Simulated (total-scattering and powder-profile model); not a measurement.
# How small crystallites broaden the lines of Cu₃N

Cu₃N (space group Pm3̄m, No. 221), with a = 3.807 Å. The lines were simulated for Cu Kα₁ radiation with everything equal but the crystallites: large ones, ones of 50 nm and 12 nm, and ones with a microstrain of 0.4 %. The left panel shows the shape that the simulation gives one line, without its neighbours; the right one shows the widths of all lines.

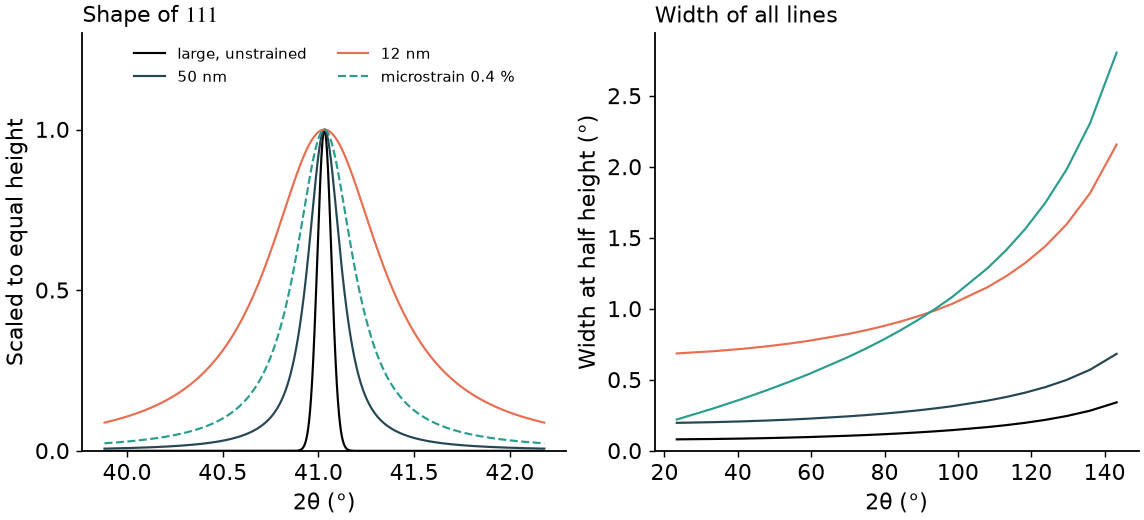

(111) at 41.0° is 0.086° wide for large, unstrained crystallites, which is the instrument's share, and 0.718° for crystallites of 12 nm. Scherrer's formula D = 0.9λ/(β cos θ), with the difference of 0.632° as β, gives 13.4 nm against the 12 nm put in; the two widths don't simply add, since the instrument's part is Gaussian and that of the size Lorentzian. Microstrain, a spread of the lattice constants, broadens lines by 4ε tan θ and so acts most at high angles (0.221° to 2.805° wide over this range at 0.4 %), while the size broadens them by 1/cos θ, nearly evenly at low angles. That difference tells the two apart.
